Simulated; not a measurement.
## Run report: AlSiH$_{7}$ClO$_{2}$, geometry relaxation

System: AlSiH$_{7}$ClO$_{2}$, multiplicity 2.
Method: UKS PBE0-D4/def2-SVP.

The input holds or restrains some coordinates. Figures and captions count atoms from 1; the log counts them from 0 in places.

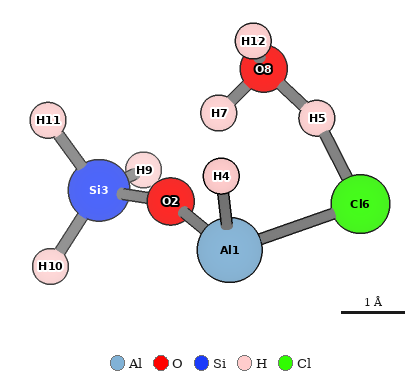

Figure 1. The input geometry (ball-and-stick view, seen at a tilt; atoms are numbered from 1 in the order of the input). Sticks mark near contacts. Bond lengths as drawn: Al–Cl 2.31 Å, Al–H 1.62 Å, Al–O 1.78 Å, Cl–H 1.61 Å, H–O 0.97 to 1.19 Å, H–Si 1.46 to 1.47 Å and O–Si 1.63 Å.

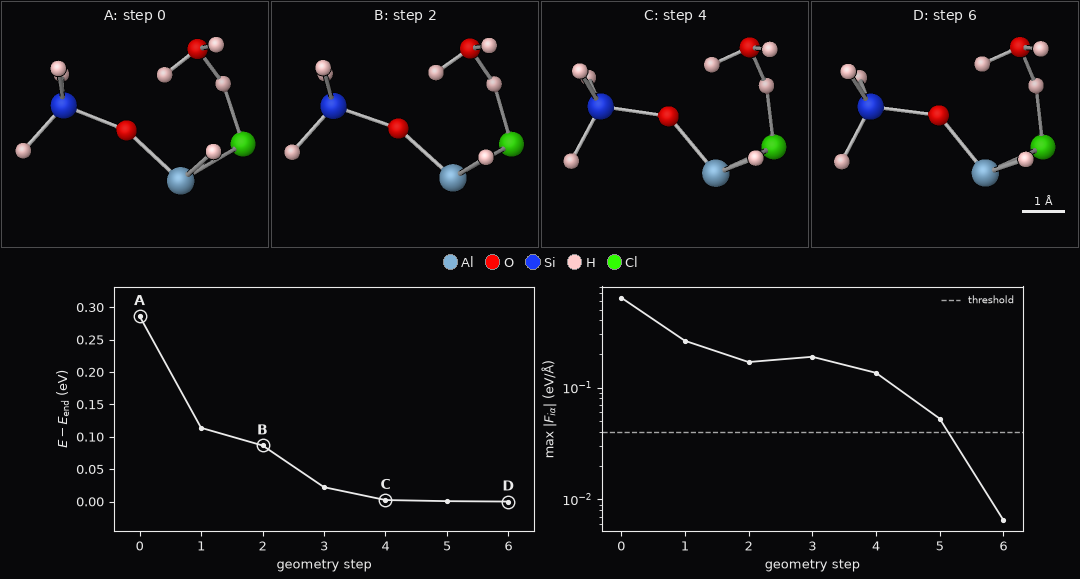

Figure 2. Frames of the restrained relaxation (ball-and-stick view, seen at a tilt) above the curves, on which the letters mark them (the first geometry is step 0 here and step 1 in the log).

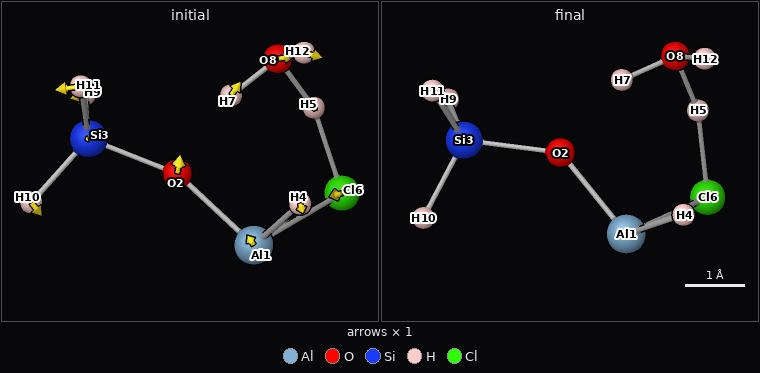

Figure 3. Before (left) and after (right) the restrained relaxation, at one scale (ball-and-stick view, seen at a tilt). The yellow arrows give the displacements, at true length. After 6 geometry steps the energy has fallen by 0.286 eV. The largest force component left free by the constraints goes from 0.64 to 0.0065 eV/Å. The atom that moves furthest after the best rigid fit is H11 (0.49 Å). By element the largest moves are H 0.49 Å, O 0.38 Å, Cl 0.29 Å, Al 0.24 Å, Si 0.08 Å. Among the contacts that change: O2–Si3 1.629 → 1.667 Å, Si3–H10 1.459 → 1.494 Å, Si3–H11 1.467 → 1.495 Å. Among the angles that change: Al1–O2–Si3 158.5° → 136.3°, O2–Al1–H4 97.0° → 105.9°, H4–Al1–Cl6 90.9° → 99.6°. (Atoms are counted from 1 in the order of the input.)

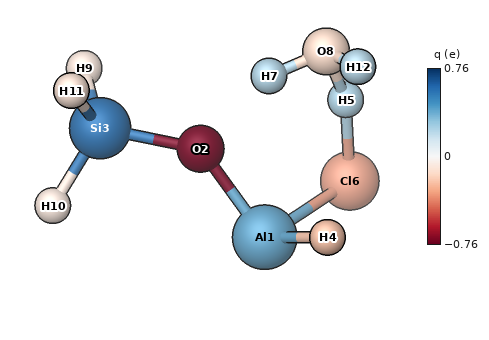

Figure 4. Mulliken charges, as the colour of each atom (ball-and-stick view, seen at a tilt; atoms are numbered from 1 in the order of the input). By element: Al +0.41, O −0.73 to −0.14, Si +0.58, H −0.21 to +0.27 and Cl −0.34 e.

These pictures come from the run below.

**Input file**
```yaml
crystal:
  periodic: [false, false, false]
  atoms:
    - {symbol: Al, position_ang: [-0.749800, -1.479900, 1.126700]}
    - {symbol: O, position_ang: [-0.654700, -0.373000, -0.269100]}
    - {symbol: Si, position_ang: [-1.055600, 0.309300, -1.692900]}
    - {symbol: H, position_ang: [-0.743500, -0.343300, 2.281500]}
    - {symbol: H, position_ang: [1.741100, -0.328700, 1.021000]}
    - {symbol: Cl, position_ang: [1.505600, -1.866200, 1.442200]}
    - {symbol: H, position_ang: [0.634800, 0.498500, 0.188300]}
    - {symbol: O, position_ang: [1.503800, 0.776600, 0.648300]}
    - {symbol: H, position_ang: [0.147300, 0.218300, -2.524400]}
    - {symbol: H, position_ang: [-2.194200, -0.388500, -2.281200]}
    - {symbol: H, position_ang: [-1.377000, 1.706100, -1.380500]}
    - {symbol: H, position_ang: [1.242400, 1.270800, 1.440100]}
basis:
  gaussian: {orbitals: def2-SVP}
magnetization: {spin_polarized: true, initial_magnetization: 1}
hamiltonian: {xc: pbe0, dispersion: d4}
relax: {f_tol: 0.04, max_steps: 150, escape_saddle: false, constraints: [{distance: [0, 5]}, {distance: [4, 7]}, {distance: [1, 6]}, {distance: [0, 1]}, {distance: [4, 5]}, {distance: [6, 7]}]}
```

Run as:
```bash
dft run in.yaml --threads 5 --pin off --events-out ev --progress --plain --max-ram 66560MiB --backend cpu
```

**Output**
```
Functional definition: PBE0
  name "PBE0"
  cite "Adamo & Barone, J. Chem. Phys. 110, 6158 (1999) doi:10.1063/1.478522"
  cite "Perdew, Burke & Ernzerhof, Phys. Rev. Lett. 77, 3865 (1996) doi:10.1103/PhysRevLett.77.3865"
  parent pbe
  parameter a = 0.25
  parameter kappa = 0.804
  parameter beta = 0.06672455060314922
  exchange = (1 - a)*pbe_x(kappa = kappa, mu = beta*pi^2/3) + a*exact_x
  correlation = pbe_c(beta = beta)
1181 factors; integrals over basis functions are off by at most 5.4e-4 eV
mean field evaluation 1: about -31174.3479 eV, gradient 4.1e1 eV
mean field evaluation 2: about -31162.5166 eV, gradient 6.9e1 eV
mean field evaluation 4: about -31180.2592 eV, gradient 3.9e0 eV
mean field evaluation 8: about -31180.3075 eV, gradient 3.3e-2 eV
mean field evaluation 16: about -31180.3075 eV, gradient 3.7e-5 eV
mean field -31180.30746945 eV, -1145.8551647307 hartree, gradient 3.7e-5 eV, S^2 0.751271; 0 other end points of the search recorded, 0 dependent functions left out
the calculation of the forces begins
reference -31180.30750055 eV, -1145.8551658736 hartree; 34, 33 occupied and 83, 84 virtual orbitals, 1181 factors
relax step   1: F+E_penalty+E_count = -31180.55341859 eV  Δ(F+E_penalty+E_count) = +0.000e0 eV  max|allowed force component| = 6.388e-1 eV/Å  Δτ_max = 0.0000 Å  (28 SCF iters, accepted)
  distance Al 0 - Cl 5 held at 2.309891 Å   reaction = -4.1154e-1 eV/Å
  distance H 4 - O 7 held at 1.190338 Å   reaction = +7.8169e-1 eV/Å
  distance O 1 - H 6 held at 1.622201 Å   reaction = +5.9120e-1 eV/Å
  distance Al 0 - O 1 held at 1.783964 Å   reaction = +3.2104e-1 eV/Å
  distance H 4 - Cl 5 held at 1.611452 Å   reaction = -9.9198e-2 eV/Å
  distance H 6 - O 7 held at 1.021812 Å   reaction = +1.6472e-1 eV/Å
these checks for a lower state are left out or cut short: starts, cluster_reference, orbital_swaps, neighbouring_geometries, increment
1181 factors; integrals over basis functions are off by at most 6.1e-4 eV
mean field -31180.48251147 eV, -1145.8615974064 hartree, gradient 1.3e-5 eV, S^2 0.751118; 0 other end points of the search recorded, 0 dependent functions left out
the calculation of the forces begins
reference -31180.48254325 eV, -1145.8615985744 hartree; 34, 33 occupied and 83, 84 virtual orbitals, 1181 factors
relax step   2: F+E_penalty+E_count = -31180.72583107 eV  Δ(F+E_penalty+E_count) = -1.724e-1 eV  max|allowed force component| = 2.627e-1 eV/Å  Δτ_max = 0.1946 Å  (31 SCF iters, accepted)
  distance Al 0 - Cl 5 held at 2.309891 Å   reaction = -4.9196e-1 eV/Å
  distance H 4 - O 7 held at 1.190338 Å   reaction = +8.1096e-1 eV/Å
  distance O 1 - H 6 held at 1.622201 Å   reaction = +5.9379e-1 eV/Å
  distance Al 0 - O 1 held at 1.783964 Å   reaction = -1.8940e-1 eV/Å
  distance H 4 - Cl 5 held at 1.611452 Å   reaction = +3.8838e-2 eV/Å
  distance H 6 - O 7 held at 1.021812 Å   reaction = +1.8911e-1 eV/Å
these checks for a lower state are left out or cut short: starts, cluster_reference, orbital_swaps, neighbouring_geometries, increment
1181 factors; integrals over basis functions are off by at most 6.3e-4 eV
mean field -31180.51003283 eV, -1145.8626087978 hartree, gradient 1.2e-5 eV, S^2 0.751127; 0 other end points of the search recorded, 0 dependent functions left out
the calculation of the forces begins
reference -31180.51006477 eV, -1145.8626099716 hartree; 34, 33 occupied and 83, 84 virtual orbitals, 1181 factors
relax step   3: F+E_penalty+E_count = -31180.75309716 eV  Δ(F+E_penalty+E_count) = -2.727e-2 eV  max|allowed force component| = 1.694e-1 eV/Å  Δτ_max = 0.0439 Å  (29 SCF iters, accepted)
  distance Al 0 - Cl 5 held at 2.309891 Å   reaction = -4.6914e-1 eV/Å
  distance H 4 - O 7 held at 1.190338 Å   reaction = +7.5344e-1 eV/Å
  distance O 1 - H 6 held at 1.622201 Å   reaction = +5.3062e-1 eV/Å
  distance Al 0 - O 1 held at 1.783964 Å   reaction = -3.8259e-1 eV/Å
  distance H 4 - Cl 5 held at 1.611452 Å   reaction = -1.0137e-2 eV/Å
  distance H 6 - O 7 held at 1.021812 Å   reaction = +1.5520e-1 eV/Å
these checks for a lower state are left out or cut short: starts, cluster_reference, orbital_swaps, neighbouring_geometries, increment
1181 factors; integrals over basis functions are off by at most 6.6e-4 eV
mean field evaluation 32: about -31180.5740 eV, gradient 3.5e-1 eV
mean field -31180.57766028 eV, -1145.8650940606 hartree, gradient 8.3e-6 eV, S^2 0.751105; 0 other end points of the search recorded, 0 dependent functions left out
the calculation of the forces begins
reference -31180.57769263 eV, -1145.8650952495 hartree; 34, 33 occupied and 83, 84 virtual orbitals, 1181 factors
relax step   4: F+E_penalty+E_count = -31180.81748845 eV  Δ(F+E_penalty+E_count) = -6.439e-2 eV  max|allowed force component| = 1.888e-1 eV/Å  Δτ_max = 0.2000 Å  (30 SCF iters, accepted)
  distance Al 0 - Cl 5 held at 2.309891 Å   reaction = -4.0668e-1 eV/Å
  distance H 4 - O 7 held at 1.190338 Å   reaction = +7.1946e-1 eV/Å
  distance O 1 - H 6 held at 1.622201 Å   reaction = +2.7093e-1 eV/Å
  distance Al 0 - O 1 held at 1.783964 Å   reaction = -5.5879e-1 eV/Å
  distance H 4 - Cl 5 held at 1.611452 Å   reaction = -7.5463e-2 eV/Å
  distance H 6 - O 7 held at 1.021812 Å   reaction = +7.8657e-3 eV/Å
these checks for a lower state are left out or cut short: starts, cluster_reference, orbital_swaps, neighbouring_geometries, increment
1181 factors; integrals over basis functions are off by at most 6.1e-4 eV
mean field -31180.59758429 eV, -1145.8658262544 hartree, gradient 1.8e-5 eV, S^2 0.751115; 0 other end points of the search recorded, 0 dependent functions left out
the calculation of the forces begins
reference -31180.59761688 eV, -1145.8658274522 hartree; 34, 33 occupied and 83, 84 virtual orbitals, 1181 factors
relax step   5: F+E_penalty+E_count = -31180.83734257 eV  Δ(F+E_penalty+E_count) = -1.985e-2 eV  max|allowed force component| = 1.357e-1 eV/Å  Δτ_max = 0.1388 Å  (29 SCF iters, accepted)
  distance Al 0 - Cl 5 held at 2.309891 Å   reaction = -3.9719e-1 eV/Å
  distance H 4 - O 7 held at 1.190338 Å   reaction = +7.6054e-1 eV/Å
  distance O 1 - H 6 held at 1.622201 Å   reaction = +4.5191e-1 eV/Å
  distance Al 0 - O 1 held at 1.783964 Å   reaction = -4.6354e-1 eV/Å
  distance H 4 - Cl 5 held at 1.611452 Å   reaction = -4.8178e-2 eV/Å
  distance H 6 - O 7 held at 1.021812 Å   reaction = +1.2499e-1 eV/Å
these checks for a lower state are left out or cut short: starts, cluster_reference, orbital_swaps, neighbouring_geometries, increment
1181 factors; integrals over basis functions are off by at most 6.1e-4 eV
mean field -31180.59967063 eV, -1145.8659029263 hartree, gradient 2.1e-5 eV, S^2 0.751101; 0 other end points of the search recorded, 0 dependent functions left out
the calculation of the forces begins
reference -31180.59970327 eV, -1145.8659041256 hartree; 34, 33 occupied and 83, 84 virtual orbitals, 1181 factors
relax step   6: F+E_penalty+E_count = -31180.83906819 eV  Δ(F+E_penalty+E_count) = -1.726e-3 eV  max|allowed force component| = 5.282e-2 eV/Å  Δτ_max = 0.0305 Å  (29 SCF iters, accepted)
  distance Al 0 - Cl 5 held at 2.309891 Å   reaction = -3.9100e-1 eV/Å
  distance H 4 - O 7 held at 1.190338 Å   reaction = +7.2130e-1 eV/Å
  distance O 1 - H 6 held at 1.622201 Å   reaction = +3.4543e-1 eV/Å
  distance Al 0 - O 1 held at 1.783964 Å   reaction = -5.0767e-1 eV/Å
  distance H 4 - Cl 5 held at 1.611452 Å   reaction = -6.5224e-2 eV/Å
  distance H 6 - O 7 held at 1.021812 Å   reaction = +7.6611e-2 eV/Å
these checks for a lower state are left out or cut short: starts, cluster_reference, orbital_swaps, neighbouring_geometries, increment
1181 factors; integrals over basis functions are off by at most 6.0e-4 eV
mean field -31180.60020556 eV, -1145.8659225845 hartree, gradient 1.1e-5 eV, S^2 0.751098; 0 other end points of the search recorded, 0 dependent functions left out
the calculation of the forces begins
reference -31180.60023826 eV, -1145.8659237860 hartree; 34, 33 occupied and 83, 84 virtual orbitals, 1181 factors
relax step   7: F+E_penalty+E_count = -31180.83968794 eV  Δ(F+E_penalty+E_count) = -6.198e-4 eV  max|allowed force component| = 6.527e-3 eV/Å  Δτ_max = 0.0242 Å  (29 SCF iters, accepted)
  distance Al 0 - Cl 5 held at 2.309891 Å   reaction = -3.9870e-1 eV/Å
  distance H 4 - O 7 held at 1.190338 Å   reaction = +7.3792e-1 eV/Å
  distance O 1 - H 6 held at 1.622201 Å   reaction = +3.7732e-1 eV/Å
  distance Al 0 - O 1 held at 1.783964 Å   reaction = -5.1135e-1 eV/Å
  distance H 4 - Cl 5 held at 1.611452 Å   reaction = -5.0858e-2 eV/Å
  distance H 6 - O 7 held at 1.021812 Å   reaction = +8.2969e-2 eV/Å
1181 factors; integrals over basis functions are off by at most 6.0e-4 eV
mean field evaluation 64: about -31180.5517 eV, gradient 3.8e0 eV
mean field -31180.60020556 eV, -1145.8659225845 hartree, gradient 1.1e-5 eV, S^2 0.751098; 1 other end points of the search recorded, 0 dependent functions left out
the calculation of the forces begins
reference -31180.60023826 eV, -1145.8659237860 hartree; 34, 33 occupied and 83, 84 virtual orbitals, 1181 factors
Total energy: -31180.83972063 eV, -1145.8747246010 hartree
Atom 0 at    -0.765230    -1.260655     1.021287 Å, force    -0.459356    -0.232110     0.332395 eV/Å
Atom 1 at    -0.491476    -0.030408    -0.241282 Å, force     0.387455     0.526070    -0.229226 eV/Å
Atom 2 at    -1.095082     0.292993    -1.760704 Å, force    -0.000204    -0.001856     0.004280 eV/Å
Atom 3 at    -0.886100    -0.446687     2.414611 Å, force     0.000547     0.000026     0.000268 eV/Å
Atom 4 at     1.767999    -0.400454     1.074933 Å, force    -0.050351     0.775923    -0.111700 eV/Å
Atom 5 at     1.426757    -1.971912     1.179098 Å, force     0.365294    -0.173674     0.028820 eV/Å
Atom 6 at     0.828538     0.719894     0.329812 Å, force    -0.240606    -0.163625    -0.087064 eV/Å
Atom 7 at     1.671940     0.773648     0.904167 Å, force    -0.012374    -0.733250     0.061094 eV/Å
Atom 8 at    -0.009907     0.161860    -2.780574 Å, force     0.000385     0.000088     0.001462 eV/Å
Atom 9 at    -2.197815    -0.659181    -2.089744 Å, force     0.004021     0.001708     0.001986 eV/Å
Atom 10 at    -1.619323     1.691900    -1.807185 Å, force     0.001335    -0.002433    -0.000175 eV/Å
Atom 11 at     1.369899     1.129002     1.755582 Å, force     0.003854     0.003133    -0.002140 eV/Å
Dipole moment:     0.327826     0.587748     0.011472 e Å
```

**Trajectory as extended XYZ (Å, eV, eV/Å), 7 frames, from step=1 to step=7**
```
12
Properties=species:S:1:pos:R:3:forces:R:3 step=1 energy=-31180.55342
Al   -0.7498   -1.4799    1.1267   -0.2418   0.4288   0.3314
O    -0.6547   -0.3730   -0.2691    0.8072  -0.2029   0.6889
Si   -1.0556    0.3093   -1.6929   -0.0193  -0.0913   0.0813
H    -0.7435   -0.3433    2.2815   -0.3581  -0.1350   0.2928
H     1.7411   -0.3287    1.0210   -0.2317   0.7517  -0.1289
Cl    1.5056   -1.8662    1.4422    0.5868  -0.3767  -0.1412
H     0.6348    0.4985    0.1883   -0.3111  -0.0317   0.0531
O     1.5038    0.7766    0.6483    0.2614  -0.8461   0.0789
H     0.1473    0.2183   -2.5244    0.3165   0.1240  -0.6341
H    -2.1942   -0.3885   -2.2812   -0.5051  -0.2010  -0.4345
H    -1.3770    1.7061   -1.3805   -0.1915   0.6261  -0.2146
H     1.2424    1.2708    1.4401   -0.1134  -0.0460   0.0267
12
Properties=species:S:1:pos:R:3:forces:R:3 step=2 energy=-31180.72583
Al   -0.6857   -1.4052    1.1809   -0.6975  -0.1266   0.3439
O    -0.6111   -0.3677   -0.2684    0.6847   0.3217   0.2808
Si   -1.0622    0.2904   -1.7074   -0.0123   0.1436  -0.1456
H    -0.8793   -0.3535    2.4206    0.0853  -0.1387  -0.1131
H     1.7476   -0.3504    1.0318   -0.0478   0.7312  -0.2084
Cl    1.5587   -1.9107    1.3878    0.3300  -0.0450  -0.0051
H     0.6605    0.5233    0.2013   -0.2133  -0.0886  -0.0784
O     1.5306    0.7656    0.6791    0.0934  -0.7834   0.2155
H     0.1111    0.2475   -2.6253    0.0095  -0.0124  -0.1607
H    -2.2228   -0.4028   -2.3148   -0.1283  -0.1199  -0.0628
H    -1.4049    1.7220   -1.4649   -0.0799   0.1111  -0.0795
H     1.2575    1.2416    1.4793   -0.0238   0.0069   0.0134
12
Properties=species:S:1:pos:R:3:forces:R:3 step=3 energy=-31180.75310
Al   -0.7102   -1.4070    1.1817   -0.5628  -0.1295   0.2877
O    -0.5898   -0.3585   -0.2565    0.5449   0.5748  -0.0778
Si   -1.0541    0.2917   -1.7053   -0.1262   0.0155  -0.1694
H    -0.8834   -0.3790    2.4344    0.0353  -0.0836  -0.0656
H     1.7580   -0.3477    1.0342   -0.1239   0.7117  -0.2107
Cl    1.5368   -1.9081    1.3703    0.3783  -0.1102   0.0314
H     0.6741    0.5444    0.2113   -0.1896  -0.1651  -0.0429
O     1.5450    0.7730    0.6943    0.0872  -0.7149   0.2222
H     0.0943    0.2393   -2.6650   -0.0341  -0.0054   0.0146
H    -2.2216   -0.4196   -2.3013   -0.0121  -0.0541   0.0381
H    -1.4203    1.7307   -1.4978    0.0053  -0.0331  -0.0232
H     1.2716    1.2408    1.4997   -0.0023  -0.0062  -0.0043
12
Properties=species:S:1:pos:R:3:forces:R:3 step=4 energy=-31180.81749
Al   -0.7331   -1.3331    1.0814   -0.4267  -0.1800   0.1994
O    -0.4906   -0.1974   -0.2728    0.2339   0.6193  -0.4863
Si   -1.0940    0.2843   -1.7571    0.1212   0.0283   0.1510
H    -0.8641   -0.3836    2.3800   -0.0245  -0.0001   0.0986
H     1.7768   -0.3773    1.0954   -0.1100   0.7680  -0.1522
Cl    1.4834   -1.9504    1.2858    0.3764  -0.1912   0.0565
H     0.7760    0.6385    0.3005   -0.2143  -0.1550  -0.1422
O     1.6245    0.7780    0.8525    0.0051  -0.6991   0.1969
H    -0.0115    0.1961   -2.7924   -0.0788  -0.0121   0.0704
H    -2.2560   -0.5542   -2.1939    0.0797   0.0117   0.1006
H    -1.5303    1.7198   -1.6633    0.0145  -0.1362  -0.0183
H     1.3190    1.1793    1.6840    0.0233  -0.0535  -0.0744
12
Properties=species:S:1:pos:R:3:forces:R:3 step=5 energy=-31180.83734
Al   -0.7561   -1.2722    1.0291   -0.4523  -0.1824   0.3783
O    -0.4829   -0.0696   -0.2600    0.4709   0.5233  -0.1057
Si   -1.0885    0.2939   -1.7639   -0.1356  -0.0230  -0.0605
H    -0.8704   -0.4207    2.4098    0.0007  -0.0413  -0.0688
H     1.7673   -0.3964    1.0877   -0.0559   0.7777  -0.1207
Cl    1.4393   -1.9702    1.1986    0.3611  -0.1818   0.0386
H     0.8246    0.6981    0.3167   -0.2439  -0.1431  -0.0672
O     1.6575    0.7745    0.9036    0.0437  -0.7759  -0.0029
H    -0.0204    0.1709   -2.8004    0.0283   0.0009  -0.0039
H    -2.2078   -0.6388   -2.0949    0.0069   0.0095  -0.0237
H    -1.6001    1.6981   -1.7723    0.0097   0.0091  -0.0149
H     1.3377    1.1325    1.7460   -0.0335   0.0270   0.0514
12
Properties=species:S:1:pos:R:3:forces:R:3 step=6 energy=-31180.83907
Al   -0.7590   -1.2605    1.0202   -0.4470  -0.2136   0.3392
O    -0.4799   -0.0407   -0.2513    0.3357   0.5104  -0.2484
Si   -1.0990    0.2908   -1.7637    0.0528   0.0215   0.0255
H    -0.8730   -0.4286    2.4052   -0.0042  -0.0105  -0.0032
H     1.7687   -0.4021    1.0845   -0.0543   0.7822  -0.1171
Cl    1.4314   -1.9745    1.1870    0.3585  -0.1787   0.0316
H     0.8321    0.7160    0.3298   -0.2157  -0.1798  -0.1122
O     1.6702    0.7715    0.9117   -0.0472  -0.7054   0.0907
H    -0.0197    0.1657   -2.7899   -0.0017  -0.0041  -0.0111
H    -2.2059   -0.6550   -2.0956    0.0010  -0.0059   0.0174
H    -1.6177    1.6923   -1.7965   -0.0093  -0.0050  -0.0018
H     1.3522    1.1251    1.7588    0.0314  -0.0111  -0.0106
12
Properties=species:S:1:pos:R:3:forces:R:3 step=7 energy=-31180.83969
Al   -0.7652   -1.2607    1.0213   -0.4594  -0.2321   0.3324
O    -0.4915   -0.0304   -0.2413    0.3875   0.5261  -0.2292
Si   -1.0951    0.2930   -1.7607   -0.0002  -0.0019   0.0043
H    -0.8861   -0.4467    2.4146    0.0005   0.0000   0.0003
H     1.7680   -0.4005    1.0749   -0.0504   0.7759  -0.1117
Cl    1.4268   -1.9719    1.1791    0.3653  -0.1737   0.0288
H     0.8285    0.7199    0.3298   -0.2406  -0.1636  -0.0871
O     1.6719    0.7736    0.9042   -0.0124  -0.7332   0.0611
H    -0.0099    0.1619   -2.7806    0.0004   0.0001   0.0015
H    -2.1978   -0.6592   -2.0897    0.0040   0.0017   0.0020
H    -1.6193    1.6919   -1.8072    0.0013  -0.0024  -0.0002
H     1.3699    1.1290    1.7556    0.0039   0.0031  -0.0021
```

**Summary**

| quantity | value |
| --- | --- |
| outcome | converged under the restraints of the input |
| total energy | −31180.8397 eV |
| mean-field energy | −31180.6002 eV |
| dispersion energy | −0.2395 eV |
| ⟨S²⟩ | 0.751 |
| SCF solution under orbital rotations | stable |
| largest force (length of the vector) at the end, held atoms and coordinates included | 0.786 eV/Å |
| dipole moment | 3.23 D |
| hardware | 5 CPU threads, shared host |
| wall time | 29 s (CPU time 80 s) |
| peak memory | 0.46 GiB |

Hardware: 5 threads of AMD EPYC 7R13. The machine was shared with other jobs. The program was a development build.
